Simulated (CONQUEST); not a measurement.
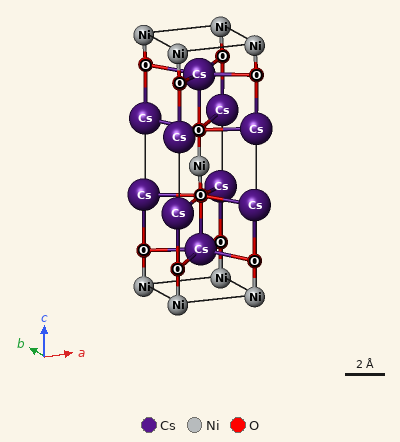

Fig. 1: The input geometry (ball-and-stick view of the cell of the calculation, seen slightly off an axis).

**Run report: Cs$_{2}$NiO$_{2}$, band-structure run**

System: Cs$_{2}$NiO$_{2}$ (P1, 10 atoms in the cell).
Method: Kohn-Sham DFT of a periodic cell, PBEsol, PseudoDojo NC LDA, spin-polarised (CONQUEST 1.3).

The structure derives from a Materials Project entry. It belongs to a series of runs on one base structure; here: atoms moved at random by about 0.15 A.

### What the program printed
```
Simulation cell dimensions:     4.4043 A  x     4.4043 A  x    13.5829 A

      Atomic coordinates (A )
         Atom         X         Y         Z  Species
            1    0.0932    0.1750   16.9104        1
            2    4.2547    4.3365    4.0764        1
            3    3.8720    3.8624   22.0989        1
            4    8.0334    8.0238    9.2649        1
            5    3.9575    4.0596   12.6597        2
            6    8.1190    8.2210   25.4936        3
            7    0.0021    8.2179   22.4722        4
            8    4.1636    4.0565    9.6382        4
            9    3.9721    4.0920   16.3376        4
           10    8.1335    8.2534    3.5036        4
    Using
        This calculation includes non-local pseudopotentials,
         with a maximum core radius of     12.36898661

    Job title: Cs2NiO2
    Job to be run: static calculation

    Ground state search:
      Support functions represented with PAO basis
      1:1 PAO to SF mapping
      Spin-polarised electrons; population difference free
      Solving for the K matrix using diagonalisation
      Using order  1 Methfessel-Paxton smearing

    Integration grid size:     48 x   48 x  144

    Integration grid spacing:  0.092 A  x 0.092 A  x 0.094 A

    Number of species:  4
    --------------------------------------------------------
    |   #  mass (au)  Charge (e)  SF Rad (A )  NSF  Label  |
    --------------------------------------------------------
    |   1    132.910       9.000        6.697    5  Cs     |
    |   2     58.690      18.000        3.584   10  Ni_1   |
    |   3     58.690      18.000        3.584   10  Ni_2   |
    |   4     16.000       6.000        2.735    4  O      |
    --------------------------------------------------------

    LibXC version:  6. 2. 2
    Using the GGA functional Perdew, Burke & Ernzerhof SOL
    Using the GGA functional Perdew, Burke & Ernzerhof SOL

           radial cut-off to be used is taken to be max PAO cut-off radius for this species:   12.368987

           greatest ang. mom. for making density from PAOs:  1

           radial cut-off to be used is taken to be max PAO cut-off radius for this species:    6.541576

           greatest ang. mom. for making density from PAOs:  2

           radial cut-off to be used is taken to be max PAO cut-off radius for this species:    6.541576

           greatest ang. mom. for making density from PAOs:  2

           radial cut-off to be used is taken to be max PAO cut-off radius for this species:    4.856058

           greatest ang. mom. for making density from PAOs:  1
    Minimum blocs/proc is     5184. Maximum blocs/proc is     5184
    set_atom_dens: In set_atomic_density, electrons (spin=1):      48.250000000000
    set_atom_dens: In set_atomic_density, electrons (spin=2):      47.750000000000
 matrix_size & matrix_size_padH =           56          56

    Screened ion int: energy:    -398.206788776090 Ha

          Harris-Foulkes Energy            :      -494.778036790199963 Ha
          GroundState Energy (kT --> 0)    :      -494.777992535973851 Ha
          Free Energy (E-TS)               :      -494.777970408860824 Ha
          DFT Total Energy                 :      -494.457661009859862 Ha
          Total number of electrons        :        95.999989462491442
          Number of electrons spin up      :        47.999888358412051
          Number of electrons spin down    :        48.000101104079398
          Spin polarisation (NeUP - NeDN)  :        -0.000212745667348
      | Number of electrons (u/d)=        47.999888       48.000101
      |* band energy as 2Tr[K.H] =       -80.815605151751669 Ha
      |  screened ion-ion energy =      -398.206788776090207 Ha
      |  Ha correction           =       -10.775057153838826 Ha
      |  XC correction           =        -4.980585708519692 Ha
      | GS Energy with kT -> 0   =      -494.777992535973851 Ha
      | Free Energy as E-TS      =      -494.777970408860824 Ha
      |* Harris-Foulkes energy   =      -494.778036790199963 Ha
      |* DFT total energy        =      -494.457661009859862 Ha
      |  estimated accuracy      =        -0.320375780340100 Ha
    get_E_and_F: Change in energy during last step of electronic optimisation:  0.00000E+00

    BIBLIOGRAPHY: Please consider citing the following references in the conquest.bib file

    CONQUEST:         Bowler2002pt, Miyazaki2004, Nakata2020
    Basis:            Bowler2019
    DM:               Bowler:2006xr
    Pseudopotentials: Hamann2013, Bowler2019
    XC references from LibXC:

    Warnings written to file Conquest_warnings; please check
```

### File coords.dat
```
    4.4042849400     0.0000000000     0.0000000000
    0.0000000000     4.4042849400     0.0000000000
    0.0000000000     0.0000000000    13.5829047200
10
  0.0111985000   0.0210285000   0.6588145000 1 T T T
  0.5111985000   0.5210285000   0.1588145000 1 T T T
  0.4652215000   0.4640695000   0.8609505000 1 T T T
  0.9652215000   0.9640695000   0.3609505000 1 T T T
  0.4754985000   0.4877615000   0.4932085000 2 T T T
  0.9754985000   0.9877615000   0.9932085000 3 T T T
  0.0002570000   0.9873900000   0.8754960000 4 T T T
  0.5002570000   0.4873900000   0.3754960000 4 T T T
  0.4772445000   0.4916515000   0.6364975000 4 T T T
  0.9772445000   0.9916515000   0.1364975000 4 T T T
```

This output came from the following input.

### The input
```
IO.Title Cs2NiO2
IO.Coordinates coords.dat
IO.FractionalAtomicCoords T
IO.Iprint 2
IO.Iprint_init 1
General.NumberOfSpecies 4
General.PseudopotentialType hamann
General.DistanceUnits A
General.FunctionalType -116133
General.DifferentFunctional T
AtomMove.TypeOfRun static
AtomMove.FullStress T
Grid.GridCutoff 150
DM.SolutionMethod diagon
Diag.MPMesh F
Diag.kT 0.00183747
minE.SCTolerance 1e-6
Diag.SmearingType 1
Diag.MPOrder 1
SC.MaxIters 100
SC.KerkerPreCondition T
SC.KerkerFactor 0.3
SC.LinearMixingFactor 0.3
Spin.SpinPolarised T
Spin.FixSpin F
SC.MaxPulay 8
minE.SelfConsistent F
General.LoadRho T
Diag.KspaceLines T
Diag.NumKptLines 9
Diag.NumKpts 8
IO.writeDOS T
%block ChemicalSpeciesLabel
1 132.910 Cs
2 58.690 Ni_1
3 58.690 Ni_2
4 16.000 O
%endblock
%block Cs
Atom.SpinNeUp 4.5000
Atom.SpinNeDn 4.5000
%endblock
%block Ni_1
Atom.SpinNeUp 9.5000
Atom.SpinNeDn 8.5000
%endblock
%block Ni_2
Atom.SpinNeUp 8.7500
Atom.SpinNeDn 9.2500
%endblock
%block O
Atom.SpinNeUp 3.0000
Atom.SpinNeDn 3.0000
%endblock
%block Diag.KpointLines
0.000000 0.000000 0.000000
0.000000 0.500000 0.000000
0.000000 0.500000 0.000000
0.500000 0.500000 0.000000
0.500000 0.500000 0.000000
0.000000 0.000000 0.000000
0.000000 0.000000 0.000000
0.000000 0.000000 0.500000
0.000000 0.000000 0.500000
0.000000 0.500000 0.500000
0.000000 0.500000 0.500000
0.500000 0.500000 0.500000
0.500000 0.500000 0.500000
0.000000 0.000000 0.500000
0.000000 0.500000 0.000000
0.000000 0.500000 0.500000
0.500000 0.500000 0.000000
0.500000 0.500000 0.500000
%endblock
```

Launched with:
```bash
Conquest (self-consistent run, then this one in the same folder)
```

### Summary

- outcome: converged
- space group (tolerance 0.01 Å): P1 (1)
- electrons treated: 96
- Fermi energy of the self-consistent step: −4.037 eV
- gap on the band path: 0.66 eV
- net moment of the cell: 0.00 μB
- hardware: 1 thread of Intel Xeon @ 2.50GHz (Skylake/Cascade Lake), 16 GiB of memory available, shared host
- wall time: 26 s
- peak memory: 1.2 GiB

### Notes

Further notes kept with the run: read_and_write: Functional in input file differs to pseudopotential but proceeding: -116133 -1012. Points of doubt noted for this run: output prints bohr positions as angstrom; potential of other functional; small atomic basis.
